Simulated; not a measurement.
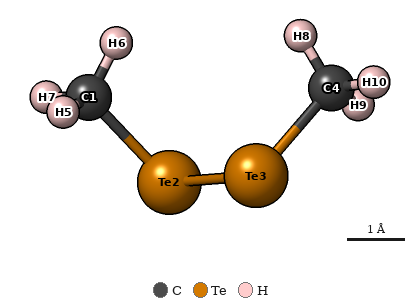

Fig. 1: The structure as given in the input (ball-and-stick view, seen at a tilt; atoms are numbered from 1 in the order of the input). Bond lengths as drawn: C–H 1.09 Å, C–Te 2.15 Å and Te–Te 2.68 Å.

# C2H6Te2: molecular dynamics (part 1 of 2)

- system: C2H6Te2, SMILES C[Te][Te]C
- method: RKS r2SCAN/def2-SVP

The geometry comes from this level: PBE0-D4/def2-TZVP. Figures and captions count atoms from 1; the log counts them from 0 in places.

**Input**
```yaml
crystal:
  periodic: [false, false, false]
  atoms:
    - {symbol: C, position_ang: [-0.760471, 1.921792, 0.804498]}
    - {symbol: Te, position_ang: [-1.158334, 1.036239, -1.111465]}
    - {symbol: Te, position_ang: [-1.069416, -1.542359, -0.395732]}
    - {symbol: C, position_ang: [1.040064, -1.873868, -0.627222]}
    - {symbol: H, position_ang: [-1.501163, 1.572008, 1.518880]}
    - {symbol: H, position_ang: [0.244446, 1.662045, 1.127092]}
    - {symbol: H, position_ang: [-0.844090, 3.001518, 0.675337]}
    - {symbol: H, position_ang: [1.587294, -1.271613, 0.093344]}
    - {symbol: H, position_ang: [1.330146, -1.623129, -1.644227]}
    - {symbol: H, position_ang: [1.214526, -2.933632, -0.437604]}
basis:
  gaussian: {orbitals: def2-SVP}
hamiltonian: {xc: {name: r2SCAN}}
md: {timestep: 0.5 fs, n_steps: 20, ensemble: nvt_langevin, temperature: 1500, initial_velocities: maxwell_boltzmann, friction: 0.01, seed: 287}
```

Hardware: 4 threads of AMD EPYC, 23 GiB of memory available, shared host.

Command:
```bash
dft run in.yaml --threads 4 --pin off --events-out ev --progress --plain --max-ram 10444MiB
```

**Output**
```
Functional definition: r2SCAN
  name "r2SCAN"
  cite "Furness, Kaplan, Ning, Perdew & Sun, J. Phys. Chem. Lett. 11, 8208 (2020) doi:10.1021/acs.jpclett.0c02405"
  cite "Furness, Kaplan, Ning, Perdew & Sun, J. Phys. Chem. Lett. 11, 9248 (2020) doi:10.1021/acs.jpclett.0c03077"
  parent r2scan
  parameter k0 = 0.174
  parameter k1 = 0.065
  parameter a1 = 4.9479
  exchange = r2scan_x(k0 = k0, k1 = k1, a1 = a1)
  correlation = r2scan_c
1304 factors; their error is unknown
mean field evaluation 1: about -16750.5059 eV, gradient 6.5e1 eV
mean field evaluation 2: about -16730.7259 eV, gradient 9.7e1 eV
mean field evaluation 4: about -16761.3065 eV, gradient 4.6e0 eV
mean field evaluation 8: about -16761.3835 eV, gradient 5.8e-2 eV
mean field evaluation 16: about -16761.3578 eV, gradient 1.3e-4 eV
mean field -16761.35778779 eV, -615.9685374450 hartree, gradient 2.3e-5 eV, S^2 0.000000; 0 other end points of the search recorded, 0 dependent functions left out
the calculation of the forces begins
reference -16761.35779748 eV, -615.9685378009 hartree; 33, 33 occupied and 77, 77 virtual orbitals, 1304 factors
md step     0: t =     0.00 fs  T =  1350.0 K  F+E_penalty+E_count = -16761.35778779 eV  E_kin = 1.745010 eV  (28 SCF iters)
these checks for a lower state are left out or cut short: starts, cluster_reference, orbital_swaps, neighbouring_geometries, increment
1304 factors; their error is unknown
mean field -16761.27638699 eV, -615.9655460206 hartree, gradient 2.1e-5 eV, S^2 0.000000; 0 other end points of the search recorded, 0 dependent functions left out
[... from here on the field's lines of each further geometry are left out, up to the last ...]
md step     1: t =     0.50 fs  T =  1303.7 K  F+E_penalty+E_count = -16761.27638699 eV  E_kin = 1.685196 eV  (30 SCF iters)
md step     2: t =     1.00 fs  T =  1111.3 K  F+E_penalty+E_count = -16761.09796223 eV  E_kin = 1.436408 eV  (29 SCF iters)
md step     3: t =     1.50 fs  T =   885.0 K  F+E_penalty+E_count = -16760.89492590 eV  E_kin = 1.143947 eV  (30 SCF iters)
md step     4: t =     2.00 fs  T =   715.9 K  F+E_penalty+E_count = -16760.74705936 eV  E_kin = 0.925361 eV  (30 SCF iters)
md step     5: t =     2.50 fs  T =   648.8 K  F+E_penalty+E_count = -16760.71631966 eV  E_kin = 0.838601 eV  (30 SCF iters)
md step     6: t =     3.00 fs  T =   696.7 K  F+E_penalty+E_count = -16760.78548635 eV  E_kin = 0.900490 eV  (31 SCF iters)
md step     7: t =     3.50 fs  T =   818.1 K  F+E_penalty+E_count = -16760.88645134 eV  E_kin = 1.057487 eV  (30 SCF iters)
md step     8: t =     4.00 fs  T =   892.8 K  F+E_penalty+E_count = -16760.94325255 eV  E_kin = 1.154049 eV  (30 SCF iters)
md step     9: t =     4.50 fs  T =   874.3 K  F+E_penalty+E_count = -16760.92099101 eV  E_kin = 1.130173 eV  (30 SCF iters)
md step    10: t =     5.00 fs  T =   832.5 K  F+E_penalty+E_count = -16760.83521533 eV  E_kin = 1.076030 eV  (30 SCF iters)
md step    11: t =     5.50 fs  T =   744.1 K  F+E_penalty+E_count = -16760.70935560 eV  E_kin = 0.961829 eV  (30 SCF iters)
md step    12: t =     6.00 fs  T =   606.2 K  F+E_penalty+E_count = -16760.57651204 eV  E_kin = 0.783620 eV  (33 SCF iters)
md step    13: t =     6.50 fs  T =   550.5 K  F+E_penalty+E_count = -16760.47627941 eV  E_kin = 0.711611 eV  (32 SCF iters)
md step    14: t =     7.00 fs  T =   567.4 K  F+E_penalty+E_count = -16760.42975437 eV  E_kin = 0.733433 eV  (32 SCF iters)
md step    15: t =     7.50 fs  T =   611.7 K  F+E_penalty+E_count = -16760.44246543 eV  E_kin = 0.790687 eV  (32 SCF iters)
md step    16: t =     8.00 fs  T =   658.2 K  F+E_penalty+E_count = -16760.51365865 eV  E_kin = 0.850767 eV  (32 SCF iters)
md step    17: t =     8.50 fs  T =   755.0 K  F+E_penalty+E_count = -16760.63516250 eV  E_kin = 0.975920 eV  (32 SCF iters)
md step    18: t =     9.00 fs  T =   911.1 K  F+E_penalty+E_count = -16760.78631863 eV  E_kin = 1.177710 eV  (30 SCF iters)
md step    19: t =     9.50 fs  T =  1011.6 K  F+E_penalty+E_count = -16760.93525747 eV  E_kin = 1.307629 eV  (30 SCF iters)
the calculation of the forces begins
reference -16761.04513319 eV, -615.9570476004 hartree; 33, 33 occupied and 77, 77 virtual orbitals, 1304 factors
1304 factors; their error is unknown
mean field evaluation 192: about -16761.0451 eV, gradient 4.1e-2 eV
mean field -16761.04512354 eV, -615.9570472457 hartree, gradient 1.5e-5 eV, S^2 0.000000; 1 other end points of the search recorded, 0 dependent functions left out
the calculation of the forces begins
reference -16761.04513319 eV, -615.9570476004 hartree; 33, 33 occupied and 77, 77 virtual orbitals, 1304 factors
md step    20: t =    10.00 fs  T =  1065.2 K  F+E_penalty+E_count = -16761.04512354 eV  E_kin = 1.376868 eV  (30 SCF iters)
```

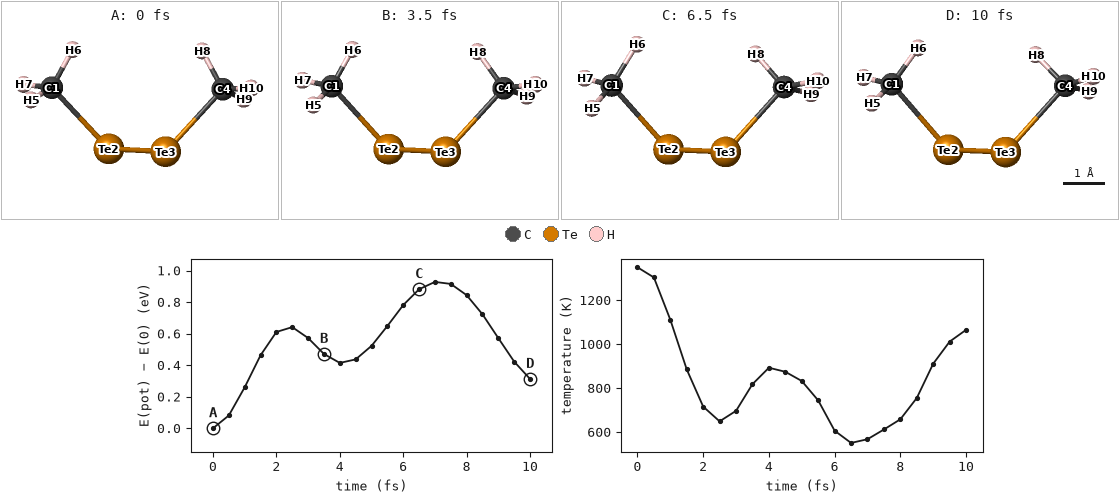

Fig. 2: Frames of the molecular dynamics (ball-and-stick, seen at a tilt) above the curves, on which the letters mark them. The trajectory kept here has 21 frames over 10 fs. The temperature starts at 1350 K, ranges from 551 to 1350 K and averages 756 K over the second half. The potential energy ends 0.313 eV above its first value. After an unweighted best fit of the last frame on the first, the root-mean-square displacement is 0.14 Å, and H8 has moved furthest (0.27 Å).

```
Total energy: -16761.04513319 eV, -615.9570476004 hartree
Atom 0 at    -0.608311     1.914231     0.855715 Å, force    -0.098686    -1.416431    -0.348151 eV/Å
Atom 1 at    -1.198433     1.047532    -1.104117 Å, force     0.224148     0.190799    -0.007538 eV/Å
Atom 2 at    -1.059091    -1.559018    -0.403264 Å, force     0.382386    -0.531822    -0.286463 eV/Å
Atom 3 at     1.137465    -1.942708    -0.700817 Å, force    -0.344387     1.750378    -0.606870 eV/Å
Atom 4 at    -1.439806     1.529238     1.494961 Å, force     1.075591     0.200003     0.126495 eV/Å
Atom 5 at     0.445675     1.566146     1.011621 Å, force    -0.979508     0.076636     0.416484 eV/Å
Atom 6 at    -0.631322     2.987646     0.801279 Å, force    -0.109408     0.881031    -0.188258 eV/Å
Atom 7 at     1.491271    -1.130864    -0.056861 Å, force     0.564107    -0.397896     0.292010 eV/Å
Atom 8 at     1.508587    -1.696716    -1.714163 Å, force    -0.570018    -0.096711    -0.006796 eV/Å
Atom 9 at     1.499682    -2.927492    -0.452425 Å, force    -0.144226    -0.655985     0.609087 eV/Å
Dipole moment:     0.261522     0.111445     0.180010 e Å
```

**Trajectory as extended XYZ (Å, eV, eV/Å), 21 frames, from step=0 to step=20**
```
10
Properties=species:S:1:pos:R:3:forces:R:3 step=0 time_fs=0.0 energy=-16761.35779 temperature=1350.0
C    -0.7605    1.9218    0.8045    0.0111   0.0129   0.0315
Te   -1.1583    1.0362   -1.1115   -0.1051   0.1632  -0.4799
Te   -1.0694   -1.5424   -0.3957   -0.4169  -0.2785   0.1293
C     1.0401   -1.8739   -0.6272    0.0357  -0.0030  -0.0001
H    -1.5012    1.5720    1.5189   -0.2252  -0.0879   0.2526
H     0.2444    1.6620    1.1271    0.3200  -0.0618   0.1319
H    -0.8441    3.0015    0.6753   -0.0222   0.3258  -0.0199
H     1.5873   -1.2716    0.0933    0.2066   0.1782   0.2218
H     1.3301   -1.6231   -1.6442    0.1254   0.0662  -0.3196
H     1.2145   -2.9336   -0.4376    0.0707  -0.3150   0.0524
10
Properties=species:S:1:pos:R:3:forces:R:3 step=1 time_fs=0.5 energy=-16761.27639 temperature=1303.7
C    -0.7515    1.9179    0.8116   -0.5739   1.2233  -1.0805
Te   -1.1603    1.0373   -1.1107   -0.0633   0.1849  -0.4671
Te   -1.0689   -1.5431   -0.3960   -0.3614  -0.3097   0.0877
C     1.0448   -1.8775   -0.6345   -0.1581   0.2262   1.2940
H    -1.4972    1.5691    1.4871   -0.6752  -0.3469   0.8856
H     0.2365    1.6848    1.1022    1.3851  -0.4753   0.5653
H    -0.8279    3.0163    0.6848   -0.0862  -0.2580   0.0148
H     1.5796   -1.2548    0.0961    0.0590  -0.1218  -0.0767
H     1.3331   -1.6443   -1.6235    0.4017   0.4512  -1.4605
H     1.2326   -2.9291   -0.4565    0.0723  -0.5738   0.2373
10
Properties=species:S:1:pos:R:3:forces:R:3 step=2 time_fs=1.0 energy=-16761.09796 temperature=1111.3
C    -0.7427    1.9141    0.8186   -1.2183   2.2912  -2.0506
Te   -1.1621    1.0382   -1.1099   -0.0264   0.2050  -0.4538
Te   -1.0683   -1.5440   -0.3964   -0.3027  -0.3420   0.0457
C     1.0496   -1.8808   -0.6412   -0.3920   0.3744   2.5236
H    -1.4943    1.5669    1.4603   -1.0866  -0.5890   1.4311
H     0.2314    1.7063    1.0786    2.4893  -0.8574   0.9585
H    -0.8111    3.0303    0.6947   -0.1640  -0.7468   0.0351
H     1.5716   -1.2392    0.0980   -0.0399  -0.3774  -0.3235
H     1.3388   -1.6638   -1.6066    0.6804   0.8155  -2.5749
H     1.2536   -2.9256   -0.4748    0.0601  -0.7735   0.4089
10
Properties=species:S:1:pos:R:3:forces:R:3 step=3 time_fs=1.5 energy=-16760.89493 temperature=885.0
C    -0.7345    1.9109    0.8252   -1.7945   3.0767  -2.7552
Te   -1.1639    1.0391   -1.1092    0.0081   0.2212  -0.4402
Te   -1.0676   -1.5449   -0.3967   -0.2441  -0.3719   0.0092
C     1.0545   -1.8838   -0.6467   -0.5906   0.4394   3.4549
H    -1.4937    1.5635    1.4386   -1.3707  -0.7662   1.8228
H     0.2311    1.7256    1.0582    3.4108  -1.1547   1.2497
H    -0.7945    3.0415    0.7037   -0.2522  -1.0997   0.0456
H     1.5648   -1.2248    0.0976   -0.0945  -0.5796  -0.5011
H     1.3460   -1.6801   -1.5959    0.8975   1.0966  -3.4374
H     1.2760   -2.9245   -0.4916    0.0302  -0.8620   0.5516
10
Properties=species:S:1:pos:R:3:forces:R:3 step=4 time_fs=2.0 energy=-16760.74706 temperature=715.9
C    -0.7269    1.9084    0.8309   -2.0765   3.5498  -3.1403
Te   -1.1658    1.0399   -1.1088    0.0402   0.2297  -0.4308
Te   -1.0671   -1.5459   -0.3970   -0.1833  -0.3981  -0.0212
C     1.0596   -1.8868   -0.6510   -0.6784   0.4273   3.9168
H    -1.4961    1.5596    1.4209   -1.4962  -0.8683   2.0541
H     0.2380    1.7417    1.0420    3.8769  -1.3248   1.3956
H    -0.7797    3.0499    0.7117   -0.3352  -1.3362   0.0475
H     1.5594   -1.2137    0.0957   -0.1140  -0.7228  -0.6152
H     1.3545   -1.6923   -1.5930    0.9922   1.2553  -3.8559
H     1.2990   -2.9269   -0.5062   -0.0257  -0.8119   0.6495
10
Properties=species:S:1:pos:R:3:forces:R:3 step=5 time_fs=2.5 energy=-16760.71632 temperature=648.8
C    -0.7199    1.9067    0.8354   -1.8829   3.6786  -3.1756
Te   -1.1677    1.0407   -1.1085    0.0669   0.2328  -0.4251
Te   -1.0668   -1.5467   -0.3972   -0.1329  -0.4211  -0.0485
C     1.0639   -1.8904   -0.6545   -0.5643   0.4760   3.6896
H    -1.5013    1.5556    1.4082   -1.4205  -0.8777   2.1105
H     0.2546    1.7538    1.0297    3.6629  -1.3550   1.3811
H    -0.7658    3.0546    0.7190   -0.4095  -1.4551   0.0390
H     1.5539   -1.2053    0.0941   -0.1125  -0.8297  -0.7013
H     1.3661   -1.7012   -1.6010    0.8870   1.2547  -3.5878
H     1.3211   -2.9311   -0.5189   -0.0942  -0.7035   0.7181
10
Properties=species:S:1:pos:R:3:forces:R:3 step=6 time_fs=3.0 energy=-16760.78549 temperature=696.7
C    -0.7130    1.9058    0.8390   -1.3501   3.4739  -2.8813
Te   -1.1694    1.0413   -1.1083    0.0888   0.2324  -0.4207
Te   -1.0666   -1.5476   -0.3973   -0.0980  -0.4427  -0.0743
C     1.0674   -1.8939   -0.6571   -0.2932   0.5715   2.9041
H    -1.5097    1.5499    1.4016   -1.0835  -0.7638   1.9619
H     0.2809    1.7606    1.0211    2.8444  -1.2827   1.2512
H    -0.7519    3.0554    0.7261   -0.4746  -1.4621   0.0232
H     1.5461   -1.1978    0.0919   -0.0792  -0.8986  -0.7522
H     1.3805   -1.7083   -1.6186    0.6156   1.1364  -2.7822
H     1.3428   -2.9358   -0.5296   -0.1702  -0.5645   0.7703
```

The run behind this (10 atoms in its input) took 38 s of wall time on 4 threads of AMD EPYC 7B13. The machine was shared with other jobs. The program was a development build.
